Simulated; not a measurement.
# C2H9FSi2: single points with varied inputs

How do the results and run time of C2H9FSi2 respond when the settings are drawn wide?

Method: the settings change from run to run; program: unnamed code, Gaussian basis.

### Step 1. The molecule

The geometry comes from an earlier relaxation with PBE0-D4 in a triple-zeta def2 set; it is a stationary point, not always the lowest conformer.

SMILES `F[SiH2]CC[SiH3]`, 14 atoms, charge 0, spin multiplicity 1.

Atoms are counted from 1 here; the program's logs count them from 0.

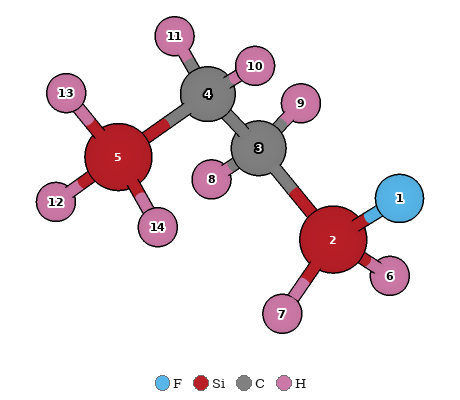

The structure; fluorine blue, silicon red, carbon grey, hydrogen pink; atoms are numbered from 1 in the order of the file.

### Step 2. LC-wPBE/aug-pcseg-2

Input file in.yaml:

```yaml
crystal:
  periodic: [false, false, false]
  atoms:
    - {symbol: F, position_ang: [1.093337, 0.958563, 2.243994]}
    - {symbol: Si, position_ang: [-0.284122, 1.217440, 1.461328]}
    - {symbol: C, position_ang: [-0.836556, -0.377354, 0.671889]}
    - {symbol: C, position_ang: [0.203371, -1.091632, -0.201399]}
    - {symbol: Si, position_ang: [0.675841, -0.216834, -1.798362]}
    - {symbol: H, position_ang: [-1.287481, 1.680506, 2.453273]}
    - {symbol: H, position_ang: [-0.028271, 2.288583, 0.466471]}
    - {symbol: H, position_ang: [-1.742266, -0.151775, 0.093887]}
    - {symbol: H, position_ang: [-1.163666, -1.036705, 1.485001]}
    - {symbol: H, position_ang: [1.120885, -1.271329, 0.369135]}
    - {symbol: H, position_ang: [-0.168134, -2.082591, -0.485925]}
    - {symbol: H, position_ang: [-0.551161, 0.131285, -2.567262]}
    - {symbol: H, position_ang: [1.524127, -1.114199, -2.627114]}
    - {symbol: H, position_ang: [1.431000, 1.036843, -1.536215]}
basis:
  gaussian: {orbitals: aug-pcseg-2}
hamiltonian: {xc: {name: LC-wPBE}}
```

Run with:

```console
> dft run in.yaml --threads 4 --pin off --events-out ev --progress --plain --max-ram 10444MiB
```

Standard output:

```text
Functional definition: LC-wPBE
  name "LC-wPBE"
  cite "Vydrov & Scuseria, J. Chem. Phys. 125, 234109 (2006) doi:10.1063/1.2409292"
  cite "Heyd & Scuseria, J. Chem. Phys. 120, 7274 (2004) doi:10.1063/1.1668634"
  cite "Ernzerhof & Perdew, J. Chem. Phys. 109, 3313 (1998) doi:10.1063/1.476928"
  cite "Perdew, Burke & Ernzerhof, Phys. Rev. Lett. 77, 3865 (1996) doi:10.1103/PhysRevLett.77.3865"
  parent pbe
  parameter omega = 0.4/bohr
  exchange = pbe_x_sr(omega) + exact_x_lr(omega)
  correlation = pbe_c
1824 factors; their error is unknown
1021 factors; integrals over basis functions are off by at most 3.6e-5 eV
mean field evaluation 1: about -20684.2832 eV, gradient 5.3e1 eV
mean field evaluation 2: about -20686.0338 eV, gradient 4.8e1 eV
mean field evaluation 4: about -20690.1150 eV, gradient 3.0e0 eV
mean field evaluation 8: about -20690.1359 eV, gradient 6.3e-2 eV
mean field evaluation 16: about -20690.0875 eV, gradient 3.9e-5 eV
mean field -20690.08750629 eV, -760.3466916110 hartree, gradient 3.9e-5 eV, S^2 0.000000; 0 other end points of the search recorded, 0 dependent functions left out
reference -20690.08750630 eV, -760.3466916114 hartree; 29, 29 occupied and 416, 416 virtual orbitals, 1824 factors
Total energy: -20690.08750630 eV, -760.3466916114 hartree
```

Run time: 3.8 s. Hardware: 4 threads of AMD EPYC 9R45, shared host; peak memory 2 GiB.

### Step 3. RPA/def2-SVP

This run has atoms shaken by 0.15 Å, density fitting with cc-pVTZ-jkfit.

Input file in.yaml:

```yaml
crystal:
  periodic: [false, false, false]
  atoms:
    - {symbol: F, position_ang: [0.760468, 1.058610, 2.327513]}
    - {symbol: Si, position_ang: [-0.559676, 1.311946, 1.487396]}
    - {symbol: C, position_ang: [-1.153413, -0.439110, 0.800004]}
    - {symbol: C, position_ang: [0.419623, -1.180269, -0.061617]}
    - {symbol: Si, position_ang: [0.777708, -0.145453, -1.739671]}
    - {symbol: H, position_ang: [-1.252726, 1.771389, 2.203773]}
    - {symbol: H, position_ang: [-0.046815, 2.303419, 0.690243]}
    - {symbol: H, position_ang: [-1.758668, 0.078550, -0.098550]}
    - {symbol: H, position_ang: [-1.202316, -0.968584, 1.460398]}
    - {symbol: H, position_ang: [1.093035, -1.133549, 0.315781]}
    - {symbol: H, position_ang: [-0.234373, -2.197794, -0.803608]}
    - {symbol: H, position_ang: [-0.518592, 0.259974, -2.649041]}
    - {symbol: H, position_ang: [1.421446, -0.937286, -2.668678]}
    - {symbol: H, position_ang: [1.637766, 1.090991, -1.195047]}
basis:
  gaussian: {orbitals: def2-SVP, fitting: {mean_field: cc-pVTZ-jkfit}}
hamiltonian: {xc: {name: r2SCAN}}
correlation: {method: rpa}
```

Same command.

Standard output (excerpt; [...] marks lines left out):

```text
Functional definition: r2SCAN
  name "r2SCAN"
  cite "Furness, Kaplan, Ning, Perdew & Sun, J. Phys. Chem. Lett. 11, 8208 (2020) doi:10.1021/acs.jpclett.0c02405"
  cite "Furness, Kaplan, Ning, Perdew & Sun, J. Phys. Chem. Lett. 11, 9248 (2020) doi:10.1021/acs.jpclett.0c03077"
  parent r2scan
[...]
749 factors; integrals over basis functions are off by at most 1.4e-1 eV
[...]
mean field -20669.05563185 eV, -759.5737844815 hartree, gradient 3.4e-6 eV, S^2 0.000000; 0 other end points of the search recorded, 0 dependent functions left out
13 core orbitals not correlated: weight in the atoms' cores, before any rotation towards them, 1.000 or more for the frozen orbitals, at most 0.000 for the correlated occupied ones
reference -20612.66715369 eV, -757.5015461303 hartree; 16, 16 occupied and 94, 94 virtual orbitals, 749 factors
Total energy: -20643.22047813 eV, -758.6243600940 hartree
```

It took 1.1 s on 4 threads of AMD EPYC 9R45, shared host.

### Step 4. r2SCAN0/def2-mTZVP

Options: coordinates scaled by 0.92, a grid of angular degree 23, D3(BJ) with three-body dispersion.

Input file in.yaml:

```yaml
crystal:
  periodic: [false, false, false]
  atoms:
    - {symbol: F, position_ang: [1.005870, 0.881878, 2.064475]}
    - {symbol: Si, position_ang: [-0.261393, 1.120044, 1.344422]}
    - {symbol: C, position_ang: [-0.769632, -0.347165, 0.618138]}
    - {symbol: C, position_ang: [0.187101, -1.004302, -0.185287]}
    - {symbol: Si, position_ang: [0.621773, -0.199487, -1.654493]}
    - {symbol: H, position_ang: [-1.184483, 1.546065, 2.257011]}
    - {symbol: H, position_ang: [-0.026010, 2.105496, 0.429153]}
    - {symbol: H, position_ang: [-1.602885, -0.139633, 0.086376]}
    - {symbol: H, position_ang: [-1.070573, -0.953769, 1.366200]}
    - {symbol: H, position_ang: [1.031214, -1.169623, 0.339605]}
    - {symbol: H, position_ang: [-0.154683, -1.915984, -0.447051]}
    - {symbol: H, position_ang: [-0.507068, 0.120783, -2.361881]}
    - {symbol: H, position_ang: [1.402196, -1.025063, -2.416944]}
    - {symbol: H, position_ang: [1.316520, 0.953895, -1.413318]}
basis:
  gaussian: {orbitals: def2-mTZVP, final_grid: {core_spheres: 8, valence_spheres: 7, degree: 23}}
hamiltonian: {xc: {name: r2SCAN0}, dispersion: d3bjatm}
```

The command is unchanged.

Standard output (excerpt; [...] marks lines left out):

```text
Functional definition: r2SCAN0
  name "r2SCAN0"
  cite "Bursch, Neugebauer, Ehlert & Grimme, J. Chem. Phys. 156, 134105 (2022) doi:10.1063/5.0086040"
  cite "Furness, Kaplan, Ning, Perdew & Sun, J. Phys. Chem. Lett. 11, 8208 (2020) doi:10.1021/acs.jpclett.0c02405"
  cite "Furness, Kaplan, Ning, Perdew & Sun, J. Phys. Chem. Lett. 11, 9248 (2020) doi:10.1021/acs.jpclett.0c03077"
  parent r2scan
[...]
1353 factors; their error is unknown
[...]
mean field -20689.02576769 eV, -760.3076734372 hartree, gradient 2.8e-5 eV, S^2 0.000000; 0 other end points of the search recorded, 0 dependent functions left out
reference -20689.02577660 eV, -760.3076737649 hartree; 29, 29 occupied and 99, 99 virtual orbitals, 1353 factors
Total energy: -20689.14169377 eV, -760.3119336423 hartree
```

Run time: 0.55 s. Hardware: 4 threads of AMD EPYC 9R45, shared host; peak memory 0.3 GiB.

### Step 5. LC-wPBE/def2-mTZVPP

Input file in.yaml:

```yaml
crystal:
  periodic: [false, false, false]
  atoms:
    - {symbol: F, position_ang: [1.093337, 0.958563, 2.243994]}
    - {symbol: Si, position_ang: [-0.284122, 1.217440, 1.461328]}
    - {symbol: C, position_ang: [-0.836556, -0.377354, 0.671889]}
    - {symbol: C, position_ang: [0.203371, -1.091632, -0.201399]}
    - {symbol: Si, position_ang: [0.675841, -0.216834, -1.798362]}
    - {symbol: H, position_ang: [-1.287481, 1.680506, 2.453273]}
    - {symbol: H, position_ang: [-0.028271, 2.288583, 0.466471]}
    - {symbol: H, position_ang: [-1.742266, -0.151775, 0.093887]}
    - {symbol: H, position_ang: [-1.163666, -1.036705, 1.485001]}
    - {symbol: H, position_ang: [1.120885, -1.271329, 0.369135]}
    - {symbol: H, position_ang: [-0.168134, -2.082591, -0.485925]}
    - {symbol: H, position_ang: [-0.551161, 0.131285, -2.567262]}
    - {symbol: H, position_ang: [1.524127, -1.114199, -2.627114]}
    - {symbol: H, position_ang: [1.431000, 1.036843, -1.536215]}
basis:
  gaussian: {orbitals: def2-mTZVPP}
hamiltonian: {xc: {name: LC-wPBE}}
output: {forces: true}
```

Launched as before.

Standard output (excerpt; [...] marks lines left out):

```text
Functional definition: LC-wPBE
  name "LC-wPBE"
  cite "Vydrov & Scuseria, J. Chem. Phys. 125, 234109 (2006) doi:10.1063/1.2409292"
  cite "Heyd & Scuseria, J. Chem. Phys. 120, 7274 (2004) doi:10.1063/1.1668634"
  cite "Ernzerhof & Perdew, J. Chem. Phys. 109, 3313 (1998) doi:10.1063/1.476928"
  cite "Perdew, Burke & Ernzerhof, Phys. Rev. Lett. 77, 3865 (1996) doi:10.1103/PhysRevLett.77.3865"
  parent pbe
[...]
1530 factors; their error is unknown
586 factors; integrals over basis functions are off by at most 1.1e-5 eV
[...]
mean field -20689.06687044 eV, -760.3091839356 hartree, gradient 3.1e-5 eV, S^2 0.000000; 0 other end points of the search recorded, 0 dependent functions left out
[...]
reference -20689.06687045 eV, -760.3091839359 hartree; 29, 29 occupied and 132, 132 virtual orbitals, 1530 factors
Total energy: -20689.06687045 eV, -760.3091839359 hartree
[...]
Atom 4 at     0.675841    -0.216834    -1.798362 Å, force    -0.020908     0.025440    -0.026666 eV/Å
Atom 5 at    -1.287481     1.680506     2.453273 Å, force     0.060254    -0.026380    -0.057730 eV/Å
Atom 6 at    -0.028271     2.288583     0.466471 Å, force    -0.015838    -0.058205     0.058009 eV/Å
Atom 7 at    -1.742266    -0.151775     0.093887 Å, force     0.028331    -0.024203     0.011975 eV/Å
Atom 8 at    -1.163666    -1.036705     1.485001 Å, force     0.018767     0.014128    -0.049146 eV/Å
Atom 9 at     1.120885    -1.271329     0.369135 Å, force    -0.035519    -0.007812     0.003369 eV/Å
Atom 10 at    -0.168134    -2.082591    -0.485925 Å, force     0.003816     0.037118     0.035598 eV/Å
Atom 11 at    -0.551161     0.131285    -2.567262 Å, force     0.073751    -0.018999     0.038199 eV/Å
Atom 12 at     1.524127    -1.114199    -2.627114 Å, force    -0.048670     0.049302     0.046697 eV/Å
Atom 13 at     1.431000     1.036843    -1.536215 Å, force    -0.037107    -0.069186    -0.013938 eV/Å
Dipole moment:    -0.300418    -0.163890    -0.090913 e Å
```

Wall time 0.95 s (4 threads of AMD EPYC 9R45, shared host); peak memory 0.35 GiB.

Largest force 0.430 eV/Å, dipole 1.70 D.

### Step 6. PBE0-DH/cc-pVTZ-DK

in.yaml: that of step 5 with these lines changed.

```diff
@@ -18,4 +18,3 @@
 basis:
-  gaussian: {orbitals: def2-mTZVPP}
-hamiltonian: {xc: {name: LC-wPBE}}
-output: {forces: true}
+  gaussian: {orbitals: cc-pVTZ-DK}
+hamiltonian: {xc: {name: PBE0-DH}}
```

Same command.

Standard output (excerpt; [...] marks lines left out):

```text
Functional definition: PBE0-DH
  name "PBE0-DH"
  cite "Brémond & Adamo, J. Chem. Phys. 135, 024106 (2011) doi:10.1063/1.3604569"
  cite "Perdew, Burke & Ernzerhof, Phys. Rev. Lett. 77, 3865 (1996) doi:10.1103/PhysRevLett.77.3865"
[...]
1608 factors; integrals over basis functions are off by at most 1.0e-3 eV
[...]
mean field -20716.65064610 eV, -761.3228689941 hartree, gradient 9.9e-6 eV, S^2 0.000000; 0 other end points of the search recorded, 0 dependent functions left out
13 core orbitals not correlated: weight in the atoms' cores, before any rotation towards them, 1.000 or more for the frozen orbitals, at most 0.000 for the correlated occupied ones
reference -20716.65066965 eV, -761.3228698596 hartree; 16, 16 occupied and 255, 255 virtual orbitals, 1608 factors
second order -28.45291862 eV of doubles, -0.00000000 eV of singles
Total energy: -20720.20728448 eV, -761.4535730437 hartree
Relativity: scalar
```

Wall time 2.4 s (4 threads of AMD EPYC 9R45, shared host); peak memory 0.86 GiB.

### Step 7. RPA/aug-cc-pVTZ

Set apart from the defaults: the search for lower states set to off.

in.yaml: that of step 6 with these lines changed.

```diff
@@ -18,3 +18,5 @@
 basis:
-  gaussian: {orbitals: cc-pVTZ-DK}
-hamiltonian: {xc: {name: PBE0-DH}}
+  gaussian: {orbitals: aug-cc-pVTZ}
+hamiltonian: {xc: {name: HF}}
+correlation: {method: rpa}
+scf: {lower_state_search: off}
```

Same command.

Standard output (excerpt; [...] marks lines left out):

```text
Functional definition: HF
  name "HF"
  cite "Fock, Z. Phys. 61, 126 (1930) doi:10.1007/BF01340294"
  parent pbe
[...]
2499 factors; integrals over basis functions are off by at most 1.2e-3 eV
[...]
mean field -20638.23888135 eV, -758.4412897889 hartree, gradient 2.1e-6 eV, S^2 0.000000; 0 other end points of the search recorded, 0 dependent functions left out
13 core orbitals not correlated: weight in the atoms' cores, before any rotation towards them, 1.000 or more for the frozen orbitals, at most 0.000 for the correlated occupied ones
reference -20638.23888135 eV, -758.4412897889 hartree; 16, 16 occupied and 416, 416 virtual orbitals, 2499 factors
Total energy: -20668.23992083 eV, -759.5438076543 hartree
Checks for a lower state left out: stability, starts, cluster_reference, orbital_swaps, neighbouring_geometries, increment
```

Wall time 5.5 s (4 threads of AMD EPYC 9R45, shared host); peak memory 2.7 GiB.

### Step 8. wB97X-V/ANO-RCC-VTZP

This run has charge +1, multiplicity 2, the search for lower states set to light.

in.yaml: that of step 7 with these lines changed.

```diff
@@ -18,5 +18,7 @@
 basis:
-  gaussian: {orbitals: aug-cc-pVTZ}
-hamiltonian: {xc: {name: HF}}
-correlation: {method: rpa}
-scf: {lower_state_search: off}
+  gaussian: {orbitals: ANO-RCC-VTZP}
+total_charge: 1
+magnetization: {spin_polarized: true, initial_magnetization: 1}
+hamiltonian: {xc: {name: wB97X-V}}
+scf: {lower_state_search: light}
+output: {forces: true}
```

The command is unchanged.

Standard output (excerpt; [...] marks lines left out):

```text
Functional definition: wB97X-V
  name "wB97X-V"
  cite "Mardirossian & Head-Gordon, Phys. Chem. Chem. Phys. 16, 9904 (2014) doi:10.1039/C3CP54374A"
  cite "Becke, J. Chem. Phys. 107, 8554 (1997) doi:10.1063/1.475007"
  cite "Vydrov & Van Voorhis, J. Chem. Phys. 133, 244103 (2010) doi:10.1063/1.3521275"
[...]
      + integral(e_c_pw_opposite_spin*poly(b97_u_opposite, cos0, cos1)) + vv10(b, c)
1866 factors; their error is unknown
564 factors; integrals over basis functions are off by at most 5.5e-6 eV
[...]
mean field -20719.37245019 eV, -761.4228934493 hartree, gradient 2.7e-5 eV, S^2 0.754766; 6 other end points of the search recorded, 0 dependent functions left out
[...]
reference -20719.37244752 eV, -761.4228933513 hartree; 29, 28 occupied and 255, 256 virtual orbitals, 1866 factors
Total energy: -20719.37244752 eV, -761.4228933513 hartree
Relativity: scalar
[...]
Atom 4 at     0.675841    -0.216834    -1.798362 Å, force     0.445785     0.484879    -2.931738 eV/Å
Atom 5 at    -1.287481     1.680506     2.453273 Å, force    -0.014008    -0.350100    -0.243362 eV/Å
Atom 6 at    -0.028271     2.288583     0.466471 Å, force    -0.018825    -0.413576    -0.508821 eV/Å
Atom 7 at    -1.742266    -0.151775     0.093887 Å, force     0.033256     0.024118    -0.041106 eV/Å
Atom 8 at    -1.163666    -1.036705     1.485001 Å, force     0.453756     0.242470     1.052602 eV/Å
Atom 9 at     1.120885    -1.271329     0.369135 Å, force     0.030999     0.076139     0.027002 eV/Å
Atom 10 at    -0.168134    -2.082591    -0.485925 Å, force    -0.430141    -0.114501    -1.185692 eV/Å
Atom 11 at    -0.551161     0.131285    -2.567262 Å, force    -0.058605    -0.163128     0.386749 eV/Å
Atom 12 at     1.524127    -1.114199    -2.627114 Å, force    -0.137960    -0.054959     0.364406 eV/Å
Atom 13 at     1.431000     1.036843    -1.536215 Å, force    -0.049899    -0.081639     0.672488 eV/Å
Dipole moment:    -0.514029    -0.482092    -0.356021 e Å
```

It took 37 s on 4 threads of AMD EPYC 9R45, shared host; peak memory 2.7 GiB.

Largest force 4.076 eV/Å, ⟨S²⟩ 0.755.

### Step 9. RPA/aug-cc-pVDZ

in.yaml: that of step 8 with these lines changed.

```diff
@@ -18,7 +18,4 @@
 basis:
-  gaussian: {orbitals: ANO-RCC-VTZP}
-total_charge: 1
-magnetization: {spin_polarized: true, initial_magnetization: 1}
-hamiltonian: {xc: {name: wB97X-V}}
-scf: {lower_state_search: light}
-output: {forces: true}
+  gaussian: {orbitals: aug-cc-pVDZ}
+hamiltonian: {xc: {name: HF}}
+correlation: {method: rpa}
```

The command is unchanged.

Standard output:

```text
Functional definition: HF
  name "HF"
  cite "Fock, Z. Phys. 61, 126 (1930) doi:10.1007/BF01340294"
  parent pbe
  exchange = exact_x
  correlation = 0
1996 factors; integrals over basis functions are off by at most 8.2e-4 eV
mean field evaluation 1: about -20631.2079 eV, gradient 4.1e1 eV
mean field evaluation 2: about -20631.3037 eV, gradient 4.1e1 eV
mean field evaluation 4: about -20635.7856 eV, gradient 3.9e0 eV
mean field evaluation 8: about -20635.8501 eV, gradient 2.3e-1 eV
mean field -20635.85035737 eV, -758.3535131516 hartree, gradient 3.1e-6 eV, S^2 0.000000; 0 other end points of the search recorded, 0 dependent functions left out
13 core orbitals not correlated: weight in the atoms' cores, before any rotation towards them, 1.000 or more for the frozen orbitals, at most 0.000 for the correlated occupied ones
reference -20635.85035737 eV, -758.3535131516 hartree; 16, 16 occupied and 175, 175 virtual orbitals, 1996 factors
Total energy: -20659.62118205 eV, -759.2270748462 hartree
```

It took 1.6 s on 4 threads of AMD EPYC 9R45, shared host; peak memory 0.69 GiB.

### Step 10. revPBE0/def2-mTZVPP

in.yaml: that of step 9 with these lines changed.

```diff
@@ -18,4 +18,4 @@
 basis:
-  gaussian: {orbitals: aug-cc-pVDZ}
-hamiltonian: {xc: {name: HF}}
-correlation: {method: rpa}
+  gaussian: {orbitals: def2-mTZVPP}
+hamiltonian: {xc: {name: revPBE0}}
+output: {forces: true}
```

Launched as before.

Standard output (excerpt; [...] marks lines left out):

```text
Functional definition: revPBE0
  name "revPBE0"
  cite "Zhang & Yang, Phys. Rev. Lett. 80, 890 (1998) doi:10.1103/PhysRevLett.80.890"
  cite "Adamo & Barone, J. Chem. Phys. 110, 6158 (1999) doi:10.1063/1.478522"
  cite "Perdew, Burke & Ernzerhof, Phys. Rev. Lett. 77, 3865 (1996) doi:10.1103/PhysRevLett.77.3865"
[...]
1498 factors; integrals over basis functions are off by at most 1.2e-3 eV
[...]
mean field -20691.46905668 eV, -760.3974626517 hartree, gradient 7.8e-5 eV, S^2 0.000000; 0 other end points of the search recorded, 0 dependent functions left out
[...]
reference -20691.46910117 eV, -760.3974642864 hartree; 29, 29 occupied and 132, 132 virtual orbitals, 1498 factors
Total energy: -20691.46910117 eV, -760.3974642864 hartree
Atom 0 at     1.093337     0.958563     2.243994 Å, force     0.374932    -0.049870     0.230404 eV/Å
[...]
Atom 4 at     0.675841    -0.216834    -1.798362 Å, force     0.039760     0.083612    -0.182022 eV/Å
Atom 5 at    -1.287481     1.680506     2.453273 Å, force    -0.009405     0.012519     0.007625 eV/Å
Atom 6 at    -0.028271     2.288583     0.466471 Å, force    -0.009799     0.018696     0.009435 eV/Å
Atom 7 at    -1.742266    -0.151775     0.093887 Å, force    -0.039477    -0.017811    -0.016415 eV/Å
Atom 8 at    -1.163666    -1.036705     1.485001 Å, force    -0.018010    -0.038932     0.015928 eV/Å
Atom 9 at     1.120885    -1.271329     0.369135 Å, force     0.020454    -0.030659     0.029822 eV/Å
Atom 10 at    -0.168134    -2.082591    -0.485925 Å, force    -0.017383    -0.043679     0.010879 eV/Å
Atom 11 at    -0.551161     0.131285    -2.567262 Å, force    -0.001256     0.005815    -0.024974 eV/Å
Atom 12 at     1.524127    -1.114199    -2.627114 Å, force     0.012201    -0.009182    -0.018630 eV/Å
Atom 13 at     1.431000     1.036843    -1.536215 Å, force     0.015389     0.009404    -0.016513 eV/Å
Dipole moment:    -0.297034    -0.176417    -0.080402 e Å
```

Wall time 1.1 s (4 threads of AMD EPYC 9R45, shared host); peak memory 0.44 GiB.

Largest force 0.443 eV/Å, dipole 1.70 D.

### Step 11. The runs in one table

| level | charge | multiplicity | geometry | functions | energy (eV) | time |
| --- | --- | --- | --- | --- | --- | --- |
| LC-wPBE/aug-pcseg-2 | 0 | 1 | relaxed | 445 | -20690.088 | 3.8 s |
| RPA/def2-SVP | 0 | 1 | shaken | 123 | -20643.220 | 1.1 s |
| r2SCAN0/def2-mTZVP | 0 | 1 | scaled | 128 | -20689.142 | 0.55 s |
| LC-wPBE/def2-mTZVPP | 0 | 1 | relaxed | 161 | -20689.067 | 0.95 s |
| PBE0-DH/cc-pVTZ-DK | 0 | 1 | relaxed | 284 | -20720.207 | 2.4 s |
| RPA/aug-cc-pVTZ | 0 | 1 | relaxed | 445 | -20668.240 | 5.5 s |
| wB97X-V/ANO-RCC-VTZP | 1 | 2 | relaxed | 284 | -20719.372 | 37 s |
| RPA/aug-cc-pVDZ | 0 | 1 | relaxed | 204 | -20659.621 | 1.6 s |
| revPBE0/def2-mTZVPP | 0 | 1 | relaxed | 161 | -20691.469 | 1.1 s |

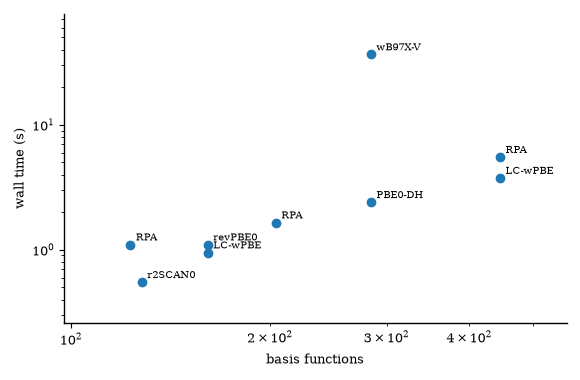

Wall time against the number of basis functions (shared host).

### Step 12. Summary of results

| quantity | value |
| --- | --- |
| runs | 9 |
| quickest | r2SCAN0/def2-mTZVP, 0.55 s |
| slowest | wB97X-V/ANO-RCC-VTZP, 37 s |
| spread of total energies, same state and geometry | 60.6 eV |
| dipole, same state and geometry | 1.70 to 1.70 D |

**Reading.** Run time spans a factor of 66, from r2SCAN0/def2-mTZVP to wB97X-V/ANO-RCC-VTZP. The jobs differ in tasks and options as well as level. Total energies at one charge and spin differ by 61 eV between levels, so only differences within one level mean anything. Some of these runs are scalar-relativistic and others not, which shifts the totals of all-electron atoms past neon by eV; core potentials, where a basis has them, take the core out of the total altogether. At the PBE0-D4/def2-TZVP geometry and in the same state, runs without warnings or point charges leave forces up to 0.44 eV/Å (revPBE0/def2-mTZVPP).
